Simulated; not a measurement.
# Run report: Ni$_{7}$Ge$_{4}$, single-point calculation (part 1 of 2)

Ni$_{7}$Ge$_{4}$ (Imm2, 11 atoms in the cell), computed with DFT PBEsol, scalar-relativistic, plane waves, PAW, spin-polarised.

The structure derives from a Materials Project entry. Figures and captions count atoms from 1; the log counts them from 0 in places.

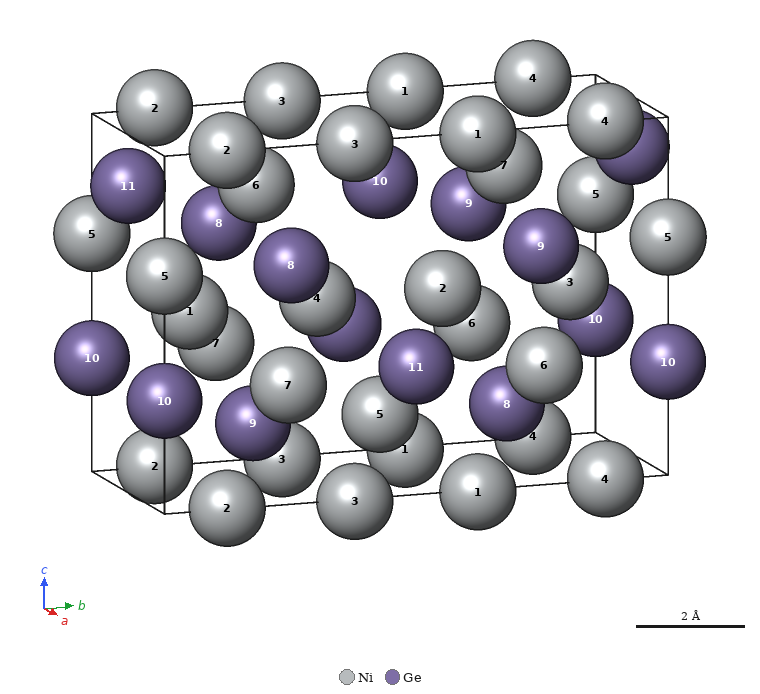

**Figure 1.** The structure (spheres-only view of the cell 2 times as large as that of the calculation, set on its symmetry axes, seen slightly off an axis; atoms are numbered from 1 in the order of the input). An atom can appear more than once, as a periodic image.

Input
```yaml
crystal:
  lattice:
    - [-1.9840034773, 5.000943, 3.4186203281]
    - [1.9840034773, -5.000943, 3.4186203281]
    - [1.9840034773, 5.000943, -3.4186203281]
  atoms:
    - { symbol: Ni, position: [0.616428, 0.9942525, 0.6221755], spin: 2.0 }
    - { symbol: Ni, position: [0.127177, 0.0027525, 0.1244245], spin: 2.0 }
    - { symbol: Ni, position: [0.372077, 0.9942525, 0.3778245], spin: 2.0 }
    - { symbol: Ni, position: [0.878328, 0.0027525, 0.8755755], spin: 2.0 }
    - { symbol: Ni, position: [0.664842, 0.664842, 0.0], spin: 2.0 }
    - { symbol: Ni, position: [0.087469, 0.333418, 0.754051], spin: 2.0 }
    - { symbol: Ni, position: [0.579367, 0.333418, 0.245949], spin: 2.0 }
    - { symbol: Ge, position: [0.919311, 0.667272, 0.252039] }
    - { symbol: Ge, position: [0.415233, 0.667272, 0.747961] }
    - { symbol: Ge, position: [0.3165, 0.3165, 0.0] }
    - { symbol: Ge, position: [0.857508, 0.357508, 0.5] }
basis:
  ecutwfc: 420
kpoints:
  mp_grid: { grid: [6, 6, 6] }
hamiltonian:
  xc: pbesol
scf:
  occupations: { method: gaussian, width: 0.1 }
  lower_state_search: "off"
output:
  forces: true
  stress: true
  eigenvalues: true
  populations: true
magnetization:
  spin_polarized: true
```

Run on 2 threads of Oxide Virtual Turin-like (Zen 5), 32 GiB of memory available, shared host.

Command:
```bash
dft run input.yaml --threads 2 --pin off --max-ram 5120MiB --backend cpu --events-out ev --progress --plain --runs-dir out
```

Output
```
Engine: dft, x86_64-unknown-linux-gnu
Pseudopotentials: kind: paw
Pseudopotential: Ni, paw, valence charge 18, recommended cutoff 420 eV (normal), Ni.paw
Pseudopotential: Ge, paw, valence charge 14, recommended cutoff 420 eV (normal), Ge.paw
Functional definition: PBEsol
  exchange = pbesol_x
  correlation = pbesol_c
Crystal: 11 atoms, lattice volume = 135.677 Å³
Basis set: ecut = 420 eV, 2661 PW (Γ), exchange–correlation on 90×90×90 points (8 copies of the dense FFT grid, shifted against one another)
Bands: 118, of which v1, the nominal top of the filled ones, is band 91 counted from 1 (90 counted from 0)
Symmetry: 4 space group operations
Space group: Imm2 (ITA 44), of the structure as read, at distance tolerance 5.1e-5 Å
Magnetic group: BNS 44.229 (UNI 327), of the structure as read, at distance tolerance 5.1e-5 Å
k-points: 46 of 216 (time reversal used)
Non-local potential: Ni, projectors of the file, l = 0: 3, l = 1: 2, l = 2: 3, l = 3: 1
Non-local potential: Ge, projectors of the file, l = 0: 2, l = 1: 2, l = 2: 3, l = 3: 1
PAW form: soft (Blöchl's): semilocal exchange-correlation on the pseudo side does not see the compensation charge
PAW frozen core: Ni, regenerated for the run's functional, and the local potential with it (the file was generated under x = pbe(κ = 0.804, μ = 0.2195149727645171), c = pbe(β = 0.06672455060314922))
PAW frozen core: Ge, regenerated for the run's functional, and the local potential with it (the file was generated under x = pbe(κ = 0.804, μ = 0.2195149727645171), c = pbe(β = 0.06672455060314922))
PAW one-centre angular grid: Ni, 590 points (default); XC on 64 Gauss nodes
PAW one-centre angular grid: Ge, 590 points (default); XC on 64 Gauss nodes
Initial density: superposition of atomic densities (chi_scale 0.1, normalization cell)
Starting moments: Σ|m| = 14 μB on 7 of 11 sites
Initial wavefunctions: pseudopotential atomic-orbital guess
Functional: x = pbesol(κ = 0.804, μ = 0.12345679012345678), c = pbesol(β = 0.046)
SCF iter   1: F=—  HF=-57651.344342 eV  |F-HF|=—  |Δ(HF+E_count)|=         —  Δρ=2.06e-1 (↑1.04e-1 ↓2.06e-1)  dr2=1.74e1  dr2_m=2.93e1  M=2.800 μB ∫|m|=3.933 μB  β_m=0.30  ethr=3.10e-3  ⟨swp⟩=5.1  Hψ=34515  notcnv=0  defer=249
preconditioner: auto → Kerker (q_TF=auto, 2.865 Å⁻¹)  [metal: Δε(μ)=0.017 eV  Ē_g=16.656 eV  σ=0.100 eV  W_gap=0.09  n_scr=50 (ndim 8)  ℏωp=35.8 eV  f_vac=0.001  D(μ)=4.24/eV (n_scr^D=32)]
spin=Collinear: Kerker preconditioning applied to the charge; magnetization (m = ρ↑ − ρ↓) channel mixes plain (no charge-response kernel on spin).
SCF iter   2: F=—  HF=-57649.623495 eV  |F-HF|=—  |Δ(HF+E_count)|=    1.72e0  Δρ=1.43e-1 (↑1.43e-1 ↓1.42e-1)  dr2=2.65e0  dr2_m=2.49e1  M=3.492 μB ∫|m|=4.869 μB  β_m=0.30  ethr=3.10e-3  ⟨swp⟩=2.5  Hψ=16171  notcnv=0  defer=1609
Mixer restart at iter 2: flushing history
spin-set hold released at iteration 2 (the charge has settled, or the pull on large starting moments outlasts its swing): the magnetisation degrees of freedom join the quasi-Newton model from the next iteration; the mixer history was flushed
SCF iter   3: F=—  HF=-57650.816762 eV  |F-HF|=—  |Δ(HF+E_count)|=    1.19e0  Δρ=1.22e-1 (↑1.05e-1 ↓1.22e-1)  dr2=2.81e0  dr2_m=1.59e1  M=2.808 μB ∫|m|=4.015 μB  β_m=0.61  ethr=1.46e-3  ⟨swp⟩=2.0  Hψ=12713  notcnv=0  defer=1609
SCF iter   4: F=—  HF=-57658.487998 eV  |F-HF|=—  |Δ(HF+E_count)|=    7.67e0  Δρ=1.71e-1 (↑1.56e-1 ↓1.71e-1)  dr2=1.20e2  dr2_m=6.67e-1  M=1.034 μB ∫|m|=1.461 μB  β_m=0.34  ethr=1.46e-3  ⟨swp⟩=4.2  Hψ=21148  notcnv=0  defer=1618  recentre
SCF iter   5: F=—  HF=-57652.713505 eV  |F-HF|=—  |Δ(HF+E_count)|=    5.77e0  Δρ=4.17e-2 (↑4.17e-2 ↓3.03e-2)  dr2=3.69e0  dr2_m=5.31e-1  M=0.816 μB ∫|m|=1.328 μB  β_m=0.31  ethr=1.46e-3  ⟨swp⟩=3.0  Hψ=22552  notcnv=0  defer=1605
SCF iter   6: F=—  HF=-57652.469746 eV  |F-HF|=—  |Δ(HF+E_count)|=   2.44e-1  Δρ=1.22e-2 (↑1.22e-2 ↓1.00e-2)  dr2=3.77e-1  dr2_m=6.25e-2  M=0.241 μB ∫|m|=0.614 μB  β_m=0.65  ethr=1.46e-3  ⟨swp⟩=2.0  Hψ=13346  notcnv=0  defer=1614
SCF iter   7: F=—  HF=-57652.551321 eV  |F-HF|=—  |Δ(HF+E_count)|=   8.16e-2  Δρ=1.55e-2 (↑1.17e-2 ↓1.55e-2)  dr2=7.32e-1  dr2_m=1.86e-2  M=0.126 μB ∫|m|=0.321 μB  β_m=0.64  ethr=2.07e-4  ⟨swp⟩=2.0  Hψ=12743  notcnv=0  defer=1614
SCF iter   8: F=—  HF=-57652.555280 eV  |F-HF|=—  |Δ(HF+E_count)|=   3.96e-3  Δρ=1.47e-2 (↑1.47e-2 ↓1.21e-2)  dr2=7.58e-1  dr2_m=1.06e-2  M=0.072 μB ∫|m|=0.217 μB  β_m=0.53  ethr=2.07e-4  ⟨swp⟩=2.1  Hψ=15598  notcnv=0  defer=1617
SCF iter   9: F=—  HF=-57652.520089 eV  |F-HF|=—  |Δ(HF+E_count)|=   3.52e-2  Δρ=7.23e-3 (↑7.23e-3 ↓4.99e-3)  dr2=1.57e-1  dr2_m=3.30e-3  M=0.029 μB ∫|m|=0.105 μB  β_m=0.59  ethr=2.07e-4  ⟨swp⟩=2.0  Hψ=13061  notcnv=0  defer=1617
SCF iter  10: F=—  HF=-57652.515220 eV  |F-HF|=—  |Δ(HF+E_count)|=   4.87e-3  Δρ=5.03e-3 (↑5.03e-3 ↓4.33e-3)  dr2=9.68e-2  dr2_m=1.15e-3  M=0.015 μB ∫|m|=0.055 μB  β_m=0.47  ethr=8.64e-5  ⟨swp⟩=2.0  Hψ=11697  notcnv=0  defer=1617
SCF iter  11: F=—  HF=-57652.509760 eV  |F-HF|=—  |Δ(HF+E_count)|=   5.46e-3  Δρ=1.23e-3 (↑1.23e-3 ↓1.06e-3)  dr2=6.69e-3  dr2_m=4.94e-4  M=0.022 μB ∫|m|=0.043 μB  β_m=0.56  ethr=5.32e-5  ⟨swp⟩=2.0  Hψ=10246  notcnv=0  defer=1617
SCF iter  12: F=—  HF=-57652.509602 eV  |F-HF|=—  |Δ(HF+E_count)|=   1.58e-4  Δρ=1.49e-3 (↑1.49e-3 ↓9.25e-4)  dr2=7.28e-3  dr2_m=1.69e-4  M=0.009 μB ∫|m|=0.022 μB  β_m=0.56  ethr=3.67e-6  ⟨swp⟩=2.0  Hψ=11740  notcnv=0  defer=1617
SCF iter  13: F=—  HF=-57652.509153 eV  |F-HF|=—  |Δ(HF+E_count)|=   4.49e-4  Δρ=1.02e-3 (↑8.85e-4 ↓1.02e-3)  dr2=4.21e-3  dr2_m=9.53e-6  M=0.000 μB ∫|m|=0.006 μB  β_m=0.50  ethr=3.67e-6  ⟨swp⟩=2.0  Hψ=11473  notcnv=0  defer=1617
SCF iter  14: F=—  HF=-57652.509007 eV  |F-HF|=—  |Δ(HF+E_count)|=   1.46e-4  Δρ=4.56e-4 (↑3.85e-4 ↓4.56e-4)  dr2=9.01e-4  dr2_m=7.02e-6  M=-0.001 μB ∫|m|=0.005 μB  β_m=0.65  ethr=2.31e-6  ⟨swp⟩=1.0  Hψ=9311  notcnv=0  defer=1616
SCF iter  15: F=—  HF=-57652.508988 eV  |F-HF|=—  |Δ(HF+E_count)|=   1.88e-5  Δρ=2.83e-4 (↑2.13e-4 ↓2.83e-4)  dr2=2.62e-4  dr2_m=3.69e-6  M=-0.002 μB ∫|m|=0.004 μB  β_m=0.65  ethr=4.95e-7  ⟨swp⟩=1.4  Hψ=9347  notcnv=0  defer=1616
SCF iter  16: F=—  HF=-57652.508980 eV  |F-HF|=—  |Δ(HF+E_count)|=   8.79e-6  Δρ=1.98e-4 (↑1.83e-4 ↓1.98e-4)  dr2=1.63e-4  dr2_m=6.97e-7  M=-0.001 μB ∫|m|=0.002 μB  β_m=0.56  ethr=1.44e-7  ⟨swp⟩=2.0  Hψ=12172  notcnv=0  defer=1616
SCF iter  17: F=—  HF=-57652.508973 eV  |F-HF|=—  |Δ(HF+E_count)|=   6.31e-6  Δρ=6.52e-5 (↑5.80e-5 ↓6.52e-5)  dr2=1.81e-5  dr2_m=5.61e-7  M=-0.001 μB ∫|m|=0.002 μB  β_m=0.66  ethr=8.97e-8  ⟨swp⟩=1.0  Hψ=9239  notcnv=0  defer=1616
SCF iter  18: F=—  HF=-57652.508770 eV  |F-HF|=—  |Δ(HF+E_count)|=   2.03e-4  Δρ=6.07e-5 (↑4.25e-5 ↓6.07e-5)  dr2=1.22e-5  dr2_m=1.82e-7  M=-0.000 μB ∫|m|=0.001 μB  β_m=0.58  ethr=9.92e-9  ⟨swp⟩=1.1  Hψ=9388  notcnv=0  defer=1616
SCF iter  19: F=—  HF=-57652.508770 eV  |F-HF|=—  |Δ(HF+E_count)|=   5.33e-7  Δρ=3.47e-5 (↑3.47e-5 ↓2.64e-5)  dr2=3.79e-6  dr2_m=5.32e-8  M=-0.000 μB ∫|m|=0.000 μB  β_m=0.48  ethr=6.71e-9  ⟨swp⟩=1.9  Hψ=10719  notcnv=0  defer=1616
SCF iter  20: F=—  HF=-57652.508770 eV  |F-HF|=—  |Δ(HF+E_count)|=   1.90e-7  Δρ=2.33e-5 (↑2.33e-5 ↓2.19e-5)  dr2=2.34e-6  dr2_m=1.49e-8  M=-0.000 μB ∫|m|=0.000 μB  β_m=0.32  ethr=2.08e-9  ⟨swp⟩=1.9  Hψ=10510  notcnv=0  defer=1616
iter 21 did not close the SCF: its close was put off for a magnetic moment that had not settled (scf_convergence_deferred on its scf_iter line)
SCF iter  21: F=-57652.508770 eV  HF=-57652.508770 eV  |F-HF|=4.85e-8  |Δ(HF+E_count)|=   1.55e-7  Δρ=6.63e-6 (↑4.08e-6 ↓6.63e-6)  dr2=7.12e-8  dr2_m=1.35e-8  M=-0.000 μB ∫|m|=0.000 μB  β_m=0.35  ethr=5.49e-11  ⟨swp⟩=9.1  Hψ=57148  notcnv=0
iter 22 did not close the SCF: its close was put off for a magnetic moment that had not settled (scf_convergence_deferred on its scf_iter line)
SCF iter  22: F=-57652.508770 eV  HF=-57652.508770 eV  |F-HF|=1.76e-8  |Δ(HF+E_count)|=   1.77e-9  Δρ=3.86e-6 (↑3.20e-6 ↓3.86e-6)  dr2=3.12e-8  dr2_m=4.72e-9  M=-0.000 μB ∫|m|=0.000 μB  β_m=0.57  ethr=3.91e-11  ⟨swp⟩=2.0  Hψ=26986  notcnv=0
iter 23 did not close the SCF: its close was put off for a magnetic moment that had not settled (scf_convergence_deferred on its scf_iter line)
SCF iter  23: F=-57652.508770 eV  HF=-57652.508770 eV  |F-HF|=5.72e-9  |Δ(HF+E_count)|=   2.32e-9  Δρ=1.55e-6 (↑1.55e-6 ↓1.39e-6)  dr2=7.72e-9  dr2_m=5.51e-10  M=0.000 μB ∫|m|=0.000 μB  β_m=0.78  ethr=1.71e-11  ⟨swp⟩=2.0  Hψ=27090  notcnv=0
SCF iter  24: F=-57652.508770 eV  HF=-57652.508770 eV  |F-HF|=1.27e-8  |Δ(HF+E_count)|=  9.17e-10  Δρ=1.82e-6 (↑1.63e-6 ↓1.82e-6)  dr2=1.22e-8  dr2_m=6.94e-11  M=0.000 μB ∫|m|=0.000 μB  ethr=4.24e-12  ⟨swp⟩=1.9  Hψ=26315  notcnv=0
WARN: the starting moments were not kept: the SCF closed with an absolute magnetisation of 1.2e-5 μB, where they sum to 14 μB in size (7 sites). That is at most 0.1 of that sum. Measured as dr2_m measures the in/out step, that magnetisation stands 7.3e-11 eV from none, at or under the dr2_threshold of 1.0e-7 eV: it is no larger than a step whose dr2_m would equal this threshold. The system may hold no moment; this SCF shows only that its start led to no more than that. To try another start: raise the starting moments (crystal.atoms[].spin, magnetization.per_species, magnetization.initial_magnetization, or on a non-collinear deck that types none of these the spinor_matrix: blocks that start its atoms; where the total moment is fixed, keep their sum and leave initial_magnetization as it is; typed ones take the place of any that the run laid by itself, positive ones on a crystal's lanthanoids without a Hubbard term where scf.initial_density.shell_occupations: [] is typed) or, if the notice of its spin-set hold's release reads "site moments contracting" or "site moments show no strong build", lengthen the hold (scf.mixing.spin_hold: { on: { confirm: 4 } }). Each may lead to a state that holds a moment. A second SCF, from the converged charge density, with the starting moments and any scf.initial_density.shell_occupations laid on it anew, would have followed, and was not run: the deck does not ask for one (magnetization.retry_lost_moments is false, the default). To let it run, set magnetization.retry_lost_moments: true and run the deck again, where that key's refused combinations let it; where memory then withholds it, that run's warning says so.
SCF 1 converged in 24 iterations: F = -57652.508770 eV  dr2 = 1.22e-8
  greatest PAW one-centre occupation: 1.001 electrons in one spin orbital (limit 2), on the Ni atom at site 4 (counted from 0), in its partial waves of l = 1
```

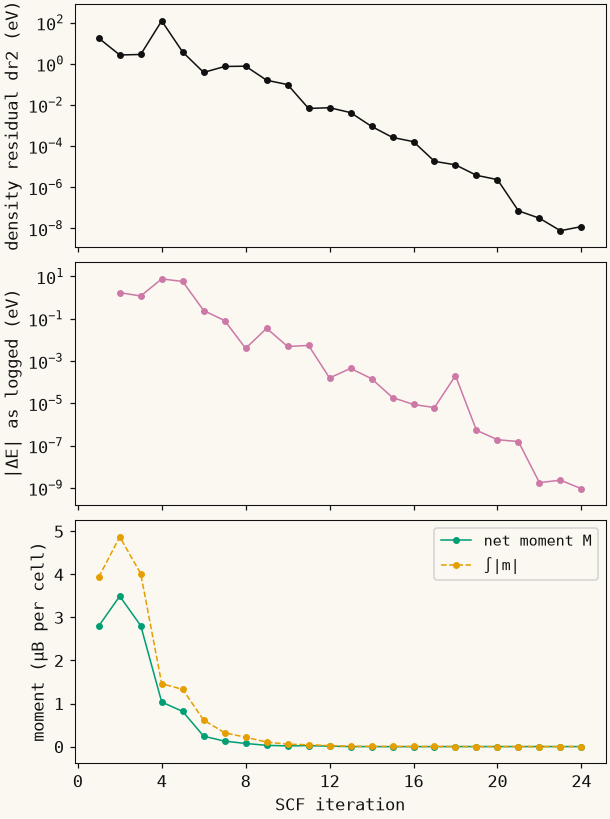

**Figure 2.** Convergence of the self-consistent field: density residual dr2, size of the energy change and magnetic moment against the SCF iteration. The residual comes down, with one marked jump up, by a factor of about 40, at step 4. The net moment goes from 2.8 to 0.0 μB per cell, with excursions between 0.0 and 3.5 on the way, and ∫|m| falls to zero.

```
SCF converged after 24 iterations
Magnetization: 0.0000 μB (91.0000 up, 91.0000 down)
Absolute magnetization: 0.0000 μB (∫|ρ↑−ρ↓|, with the PAW one-centre terms)
Spin contamination: 0.0000 ħ² per cell (⟨S²⟩ above its minimum at these occupations)
Per-site moments (μB) at R_I (Å): [(8.775287556138982e-7, 1.0081379739692249), (2.743356530846226e-6, 1.0230059705786587), (8.775287555632121e-7, 1.0081379739692249), (2.7433565309381368e-6, 1.0230059705786592), (2.2845729146739853e-6, 0.9823702111317971), (4.137287123412055e-7, 0.941924238206911), (4.137287121397645e-7, 0.9419242382069104), (-3.205974395643558e-8, 0.9419242382069104), (-3.205974387249501e-8, 0.941924238206911), (-4.83103586548479e-8, 0.9824504599230832), (-7.824500055101329e-8, 0.9823702111317971)]
Free energy (F): -57652.508770 eV
Harris-Foulkes:  -57652.508770 eV  (|F-HF|=1.27e-8)
Internal energy: -57652.479966 eV  (E = F + TS)
E sigma→0 (E₀):  -57652.494368 eV
Entropy (-TS):   -0.028803 eV (-2.618 meV/atom)
Fermi energy:    16.644751 eV
--- Per-component energies (eV) ---
  E_band       = -2345.757029
  E_kinetic    = 2446.211300
  E_local      = -34175.898932  (includes V_loc(G=0)·N_el)
  E_nonlocal   = 6166.370818
  E_hartree    = 14610.100001
  E_xc         = -895.362739
  E_vxc        = -1030.079113  (∫ρ·V_xc dr)
  E_paw        = -19111.376157  (= ΣΔE_a)
  E_vpaw       = -4972.547959  (= ΣTr[D̂ρ^β])
  E_aug_tail   = 0.004089  (compensation charges beyond the density's cutoff)
  E_ewald      = -26697.581113
  E_core_change = 5.052767  (= ΣΔE_core)
  E_smearing   = -0.028803  (= −TS)
  E_closure    = -0.000000  (closes the sum)
  Σ components = -57652.508770   (vs F -57652.508770, Δ=0.00e0)
```

The PBEsol single point behind this (11 atoms in its input) took 2.1 min of wall time on 2 threads of virtual AMD Turin (Zen 5). The machine was shared, so the time is rough. The program was a development build.
